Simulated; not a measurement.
## SrHfO$_{3}$: single-point calculation

System: SrHfO$_{3}$ (I4/mcm, 40 atoms in the cell).
Method: DFT, PBEsol, plane waves, PAW, no spin polarisation.

The structure derives from a Materials Project entry.

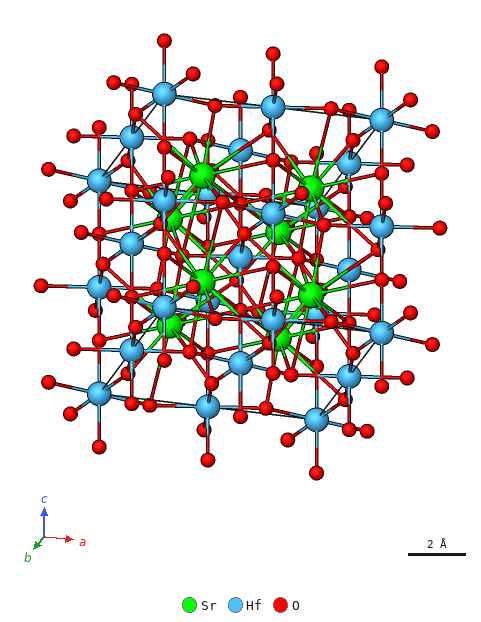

*The structure as given in the input (ball-and-stick view of the cell of the calculation, seen at an oblique angle; bonded neighbours outside the cell are drawn too). An atom can appear more than once, as a periodic image.*

## Results in brief

| quantity | value |
| --- | --- |
| outcome | converged |
| space group (tolerance 0.01 Å) | I4/mcm (140) |
| electrons treated | 432 |
| free energy | −166257.4557 eV |
| Fermi energy | 13.221 eV |
| gap on the k-point mesh | 4.80 eV |
| pressure | −0.05 GPa |
| largest force (length of the vector) | 0.002 eV/Å |
| hardware | 8 threads of Arm Neoverse V1, 24 GiB of memory available, shared host |
| wall time | 2.9 s (CPU time 18 s) |
| peak memory | 1 GiB |

Settings chosen away from the usual ones: scf.initial_density.chi_scale set to 0.1. Spin–orbit coupling is left out, which matters for Hf.

## Input file
```yaml
crystal:
  lattice:
    - [5.7148343374, -5.7148343374, 0.0]
    - [-5.7148343374, -5.7148343374, 0.0]
    - [0.0, 0.0, -8.2708845261]
  atoms:
    - { symbol: Sr, position: [0.25, 0.25, 0.25] }
    - { symbol: Sr, position: [0.75, 0.25, 0.75] }
    - { symbol: Sr, position: [0.75, 0.75, 0.25] }
    - { symbol: Sr, position: [0.25, 0.75, 0.75] }
    - { symbol: Sr, position: [0.75, 0.25, 0.25] }
    - { symbol: Sr, position: [0.25, 0.25, 0.75] }
    - { symbol: Sr, position: [0.25, 0.75, 0.25] }
    - { symbol: Sr, position: [0.75, 0.75, 0.75] }
    - { symbol: Hf, position: [0.0, 0.0, 0.5] }
    - { symbol: Hf, position: [0.5, 0.0, 0.0] }
    - { symbol: Hf, position: [0.5, 0.5, 0.5] }
    - { symbol: Hf, position: [0.0, 0.5, 0.0] }
    - { symbol: Hf, position: [0.0, 0.0, 0.0] }
    - { symbol: Hf, position: [0.5, 0.0, 0.5] }
    - { symbol: Hf, position: [0.5, 0.5, 0.0] }
    - { symbol: Hf, position: [0.0, 0.5, 0.5] }
    - { symbol: O, position: [0.75, 0.0573985703, 0.5] }
    - { symbol: O, position: [0.25, 0.0573985703, 0.0] }
    - { symbol: O, position: [0.25, 0.5573985703, 0.5] }
    - { symbol: O, position: [0.75, 0.5573985703, 0.0] }
    - { symbol: O, position: [0.0573985703, 0.25, 0.5] }
    - { symbol: O, position: [0.5573985703, 0.25, 0.0] }
    - { symbol: O, position: [0.5573985703, 0.75, 0.5] }
    - { symbol: O, position: [0.0573985703, 0.75, 0.0] }
    - { symbol: O, position: [0.9426014297, 0.25, 1.0] }
    - { symbol: O, position: [0.4426014297, 0.25, 0.5] }
    - { symbol: O, position: [0.4426014297, 0.75, 1.0] }
    - { symbol: O, position: [0.9426014297, 0.75, 0.5] }
    - { symbol: O, position: [0.25, 0.4426014297, 0.0] }
    - { symbol: O, position: [0.75, 0.4426014297, 0.5] }
    - { symbol: O, position: [0.75, 0.9426014297, 0.0] }
    - { symbol: O, position: [0.25, 0.9426014297, 0.5] }
    - { symbol: O, position: [0.0, 0.0, 0.25] }
    - { symbol: O, position: [0.5, 0.0, 0.75] }
    - { symbol: O, position: [0.5, 0.5, 0.25] }
    - { symbol: O, position: [0.0, 0.5, 0.75] }
    - { symbol: O, position: [0.0, 0.0, 0.75] }
    - { symbol: O, position: [0.5, 0.0, 0.25] }
    - { symbol: O, position: [0.5, 0.5, 0.75] }
    - { symbol: O, position: [0.0, 0.5, 0.25] }
basis:
  ecutwfc: 420
  xc_grid: 2
kpoints:
  mp_grid: { grid: [2, 2, 2], shift: [0.5, 0.5, 0.5] }
hamiltonian:
  xc: pbesol
scf:
  occupations: { method: gaussian, width: 0.02 }
  initial_density: { chi_scale: 0.1 }
output:
  forces: true
  eigenvalues: true
  stress: true
```

Run as:
```bash
dft run input.yaml --threads 8 --pin off --max-ram 16384MiB --backend cpu --events-out ev --progress --plain --runs-dir out
```

## The program's output
```
Engine: dft, aarch64-unknown-linux-gnu
Pseudopotentials: kind: paw
Pseudopotential: Sr, paw, valence charge 10, recommended cutoff 420 eV (normal), Sr.paw
Pseudopotential: Hf, paw, valence charge 26, recommended cutoff 420 eV (normal), Hf.paw
Pseudopotential: O, paw, valence charge 6, recommended cutoff 420 eV (normal), O.paw
Functional definition: PBEsol
  exchange = pbesol_x
  correlation = pbesol_c
Crystal: 40 atoms, lattice volume = 540.243 Å³
Basis set: ecut = 420 eV, 10587 PW (Γ), exchange–correlation on 120×120×120 points (8 copies of the dense FFT grid, shifted against one another)
Bands: 260, of which v1, the nominal top of the filled ones, is band 216 counted from 1 (215 counted from 0)
Symmetry: 64 space group operations
Space group: I4/mcm (ITA 140), of the structure as read, at distance tolerance 8.1e-5 Å
k-points: 1 of 8
Non-local potential: Sr, projectors of the file, l = 0: 3, l = 1: 2, l = 2: 2
Non-local potential: Hf, projectors of the file, l = 0: 3, l = 1: 2, l = 2: 2, l = 3: 3
Non-local potential: O, projectors of the file, l = 0: 2, l = 1: 2, l = 2: 1
PAW form: soft (Blöchl's): semilocal exchange-correlation on the pseudo side does not see the compensation charge
PAW frozen core: Sr, regenerated for the run's functional, and the local potential with it (the file was generated under x = pbe(κ = 0.804, μ = 0.2195149727645171), c = pbe(β = 0.06672455060314922))
PAW frozen core: Hf, regenerated for the run's functional, and the local potential with it (the file was generated under x = pbe(κ = 0.804, μ = 0.2195149727645171), c = pbe(β = 0.06672455060314922))
PAW frozen core: O, regenerated for the run's functional, and the local potential with it (the file was generated under x = pbe(κ = 0.804, μ = 0.2195149727645171), c = pbe(β = 0.06672455060314922))
PAW one-centre angular grid: Sr, 110 points (default); XC on 64 Gauss nodes
PAW one-centre angular grid: Hf, 590 points (default); XC on 64 Gauss nodes
PAW one-centre angular grid: O, 110 points (default); XC on 64 Gauss nodes
Initial density: superposition of atomic densities (chi_scale 0.1, normalization cell, long waves kept (reshape's long-wave potential 0.00 eV rms))
Initial wavefunctions: pseudopotential atomic-orbital guess
Functional: x = pbesol(κ = 0.804, μ = 0.12345679012345678), c = pbesol(β = 0.046)
SCF iter   1: F=—  HF=-166267.471643 eV  |F-HF|=—  |Δ(HF+E_count)|=         —  Δρ=9.18e-2  dr2=3.88e1  ethr=3.10e-3  ⟨swp⟩=6.0  Hψ=971  notcnv=0  defer=21
preconditioner: auto → Resta (q_TF=auto, 2.628 Å⁻¹)  ε∞=4.3  [insulator: Δε(μ)=3.415 eV  Ē_g=17.706 eV  σ=0.020 eV  W_gap=1.00  n_scr=170 (ndim 8)  ℏωp=32.0 eV  f_vac=0.000  D(μ)=0.00/eV (n_scr^D=0)  ε∞_Penn≈4.3]
SCF iter   2: F=—  HF=-166259.125365 eV  |F-HF|=—  |Δ(HF+E_count)|=    8.35e0  Δρ=3.36e-2  dr2=6.07e0  ethr=3.10e-3  ⟨swp⟩=3.0  Hψ=523  notcnv=0  defer=38
SCF iter   3: F=—  HF=-166257.613635 eV  |F-HF|=—  |Δ(HF+E_count)|=    1.51e0  Δρ=1.18e-2  dr2=8.70e-1  ethr=1.40e-3  ⟨swp⟩=2.0  Hψ=380  notcnv=0  defer=38
SCF iter   4: F=—  HF=-166257.419904 eV  |F-HF|=—  |Δ(HF+E_count)|=   1.94e-1  Δρ=5.76e-3  dr2=1.22e-1  ethr=2.01e-4  ⟨swp⟩=3.0  Hψ=527  notcnv=0  defer=38
SCF iter   5: F=—  HF=-166257.451705 eV  |F-HF|=—  |Δ(HF+E_count)|=   3.18e-2  Δρ=1.93e-3  dr2=1.68e-2  ethr=2.82e-5  ⟨swp⟩=2.0  Hψ=356  notcnv=0  defer=28
automatic band count: iteration 5 solves 250 bands in place of 260: the levels show a gap, and the empty bands left out lie too high to hold charge; the band table lists the bands solved (type scf.n_extra_bands for more)
SCF iter   6: F=—  HF=-166257.454519 eV  |F-HF|=—  |Δ(HF+E_count)|=   2.81e-3  Δρ=2.96e-4  dr2=4.78e-4  ethr=3.89e-6  ⟨swp⟩=2.0  Hψ=439  notcnv=0  defer=28
SCF iter   7: F=—  HF=-166257.455109 eV  |F-HF|=—  |Δ(HF+E_count)|=   5.90e-4  Δρ=1.12e-4  dr2=7.13e-5  ethr=1.11e-7  ⟨swp⟩=2.0  Hψ=438  notcnv=0  defer=28
SCF iter   8: F=—  HF=-166257.455718 eV  |F-HF|=—  |Δ(HF+E_count)|=   6.10e-4  Δρ=5.00e-5  dr2=1.04e-5  ethr=1.65e-8  ⟨swp⟩=2.0  Hψ=438  notcnv=0  defer=28
SCF iter   9: F=—  HF=-166257.455718 eV  |F-HF|=—  |Δ(HF+E_count)|=   2.14e-8  Δρ=1.15e-5  dr2=8.59e-7  ethr=2.41e-9  ⟨swp⟩=2.0  Hψ=398  notcnv=0  defer=28
SCF iter  10: F=-166257.455718 eV  HF=-166257.455718 eV  |F-HF|=1.48e-9  |Δ(HF+E_count)|=   1.31e-7  Δρ=1.58e-6  dr2=1.99e-8  ethr=2.31e-11  ⟨swp⟩=15.0  Hψ=1516  notcnv=0
SCF 1 converged in 10 iterations: F = -166257.455718 eV  dr2 = 1.99e-8
  greatest PAW one-centre occupation: 0.999 electrons in one spin orbital (limit 2), on the Hf atom at site 15 (counted from 0), in its partial waves of l = 0
```

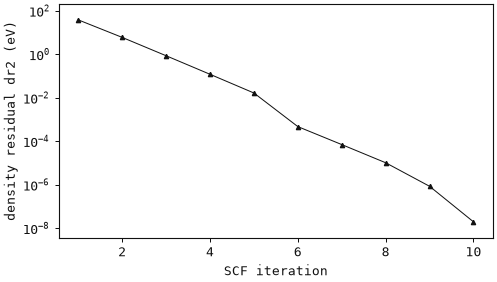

*Convergence of the self-consistent field: density residual dr2 against the SCF iteration.*

The residual falls at every step.

```
SCF converged after 10 iterations
Free energy (F): -166257.455718 eV
Harris-Foulkes:  -166257.455718 eV  (|F-HF|=1.48e-9)
Internal energy: -166257.455718 eV  (E = F + TS)
E sigma→0 (E₀):  -166257.455718 eV
Fermi energy:    13.221224 eV
--- Per-component energies (eV) ---
  E_band       = -851.354832
  E_kinetic    = 9551.150169
  E_local      = -64323.753691  (includes V_loc(G=0)·N_el)
  E_nonlocal   = -7108.299931
  E_hartree    = 28277.135825
  E_xc         = -5520.751511
  E_vxc        = -5686.853758  (∫ρ·V_xc dr)
  E_paw        = -79275.476582  (= ΣΔE_a)
  E_vpaw       = 10162.078530  (= ΣTr[D̂ρ^β])
  E_aug_tail   = 0.059118  (compensation charges beyond the density's cutoff)
  E_ewald      = -47869.449536
  E_core_change = 11.930422  (= ΣΔE_core)
  E_smearing   = -0.000000  (= −TS)
  E_closure    = 0.000000  (closes the sum)
  Σ components = -166257.455718   (vs F -166257.455718, Δ=0.00e0)
--- Forces (eV/Å), atoms counted from 1 ---
  atom   1  Sr    -0.00000000     0.00000000    -0.00000000
  atom   2  Sr    -0.00000000     0.00000000     0.00000000
  atom   3  Sr    -0.00000000     0.00000000    -0.00000000
  atom   4  Sr    -0.00000000     0.00000000    -0.00000000
  atom   5  Sr     0.00000000    -0.00000000    -0.00000000
  atom   6  Sr     0.00000000    -0.00000000     0.00000000
  atom   7  Sr     0.00000000    -0.00000000    -0.00000000
  atom   8  Sr     0.00000000    -0.00000000    -0.00000000
  atom   9  Hf     0.00000000    -0.00000000     0.00000000
  atom  10  Hf     0.00000000     0.00000000    -0.00000000
  atom  11  Hf     0.00000000     0.00000000     0.00000000
  atom  12  Hf     0.00000000    -0.00000000     0.00000000
  atom  13  Hf     0.00000000     0.00000000    -0.00000000
  atom  14  Hf    -0.00000000     0.00000000     0.00000000
  atom  15  Hf    -0.00000000    -0.00000000     0.00000000
  atom  16  Hf    -0.00000000    -0.00000000     0.00000000
  atom  17  O      0.00143386     0.00143386     0.00000000
  atom  18  O      0.00143386     0.00143386     0.00000000
  atom  19  O      0.00143386     0.00143386     0.00000000
  atom  20  O      0.00143386     0.00143386     0.00000000
  atom  21  O     -0.00143386     0.00143386     0.00000000
  atom  22  O     -0.00143386     0.00143386     0.00000000
  atom  23  O     -0.00143386     0.00143386     0.00000000
  atom  24  O     -0.00143386     0.00143386     0.00000000
  atom  25  O      0.00143386    -0.00143386     0.00000000
  atom  26  O      0.00143386    -0.00143386     0.00000000
  atom  27  O      0.00143386    -0.00143386     0.00000000
  atom  28  O      0.00143386    -0.00143386     0.00000000
  atom  29  O     -0.00143386    -0.00143386     0.00000000
  atom  30  O     -0.00143386    -0.00143386     0.00000000
  atom  31  O     -0.00143386    -0.00143386     0.00000000
  atom  32  O     -0.00143386    -0.00143386     0.00000000
  atom  33  O      0.00000000    -0.00000000     0.00000000
  atom  34  O     -0.00000000    -0.00000000     0.00000000
  atom  35  O     -0.00000000     0.00000000     0.00000000
  atom  36  O     -0.00000000     0.00000000     0.00000000
  atom  37  O      0.00000000     0.00000000     0.00000000
  atom  38  O     -0.00000000    -0.00000000     0.00000000
  atom  39  O      0.00000000    -0.00000000     0.00000000
  atom  40  O      0.00000000     0.00000000     0.00000000
  max |Σ_I F_I| component: 6.96e-18 eV/Å
--- Stress (GPa, compression-positive) ---
       -0.061039       0.000000       0.000000
       -0.000000      -0.061039       0.000000
       -0.000000       0.000000      -0.022465
  P = ⅓ Tr σ = -0.0482 GPa (-0.482 kbar)
--- Band table (eV) ---
  k-point 0: bands = ["-48.5343", "-48.5339", "-48.5336", "-48.5336", "-48.5332", "-48.5332", "-48.5330", "-48.5325", "-21.3451", "-21.3366", "-21.3365", "-21.3365", "-21.3261", "-21.3260", "-21.3260", "-21.3168", "-17.5210", "-17.5207", "-17.5207", "-17.5164", "-17.4928", "-17.4928", "-17.4917", "-17.4917", "-17.4916", "-17.4906", "-17.4879", "-17.4872", "-17.4191", "-17.4156", "-17.4156", "-17.4117", "-17.3824", "-17.3813", "-17.3795", "-17.3787", "-17.3783", "-17.3783", "-17.3748", "-17.3748",
      "-5.7920", "-5.7020", "-5.7020", "-5.6553", "-5.3509", "-5.3440", "-5.3440", "-5.2758", "-5.0251", "-4.9949", "-4.9949", "-4.9665", "-4.8391", "-4.8391", "-4.7553", "-4.7278", "-4.7038", "-4.7038", "-4.6265", "-4.5812", "-4.5670", "-4.5670", "-4.5063", "-4.5058", "-3.5492", "-3.4443", "-3.4407", "-3.4147", "-3.4147", "-3.3320", "-3.3202", "-3.3202", "-3.2568", "-3.2307", "-3.2028", "-3.1898", "-3.1898", "-3.1286", "-3.1131", "-3.1131",
      "-3.1078", "-3.0419", "-3.0225", "-3.0225", "-2.9207", "-2.7368", "-2.7168", "-2.7168", "1.6027", "1.6064", "1.6064", "1.6102", "1.6109", "1.6127", "1.6128", "1.6128", "1.6141", "1.6154", "1.6187", "1.6187", "1.6339", "1.6343", "1.6343", "1.6345", "1.6355", "1.6355", "1.6358", "1.6358", "1.6359", "1.6361", "1.6361", "1.6361", "1.6366", "1.6373", "1.6399", "1.6402", "1.6415", "1.6415", "1.6420", "1.6420",
      "1.6431", "1.6431", "1.6454", "1.6457", "1.6460", "1.6460", "1.6491", "1.6493", "1.6494", "1.6495", "1.6513", "1.6513", "1.6838", "1.6870", "1.6870", "1.6936", "1.6936", "1.6964", "1.6979", "1.7005", "1.7005", "1.7016", "1.7030", "1.7031", "7.1535", "7.1535", "7.1719", "7.3073", "7.3303", "7.3852", "7.3852", "7.4196", "7.4196", "7.5372", "7.6121", "7.6121", "7.6567", "7.6865", "7.6930", "7.7561",
      "7.9624", "7.9814", "8.2324", "8.3452", "8.3452", "8.4487", "8.5295", "8.5295", "8.6271", "8.6293", "8.6669", "8.6669", "8.7826", "8.8437", "8.8437", "8.9057", "8.9057", "8.9201", "9.0628", "9.0844", "9.0844", "9.0985", "9.1016", "9.5094", "9.5283", "9.6065", "9.6067", "9.6067", "9.8082", "9.8090", "9.8090", "9.9852", "9.9852", "10.0546", "10.1085", "10.1088", "10.1281", "10.1281", "10.2208", "10.2331",
      "10.2406", "10.2464", "10.2464", "10.3084", "10.3084", "10.3981", "10.4804", "10.4804", "10.6443", "10.6695", "10.6843", "10.7301", "10.7818", "10.7818", "10.8125", "10.8210", "15.6215", "15.6543", "15.9268", "15.9268", "16.0201", "16.2768", "16.6591", "16.6955", "16.8066", "16.8326", "16.9024", "16.9024", "17.0628", "17.0628", "17.1720", "17.1720", "17.3362", "17.3362", "17.5033", "17.5738", "17.6709", "17.6815", "17.7736", "17.8370",
      "17.8370", "17.8438", "17.8505", "17.8692", "18.1629", "18.1629", "18.4560", "18.4921", "18.4921", "18.5837"]
```
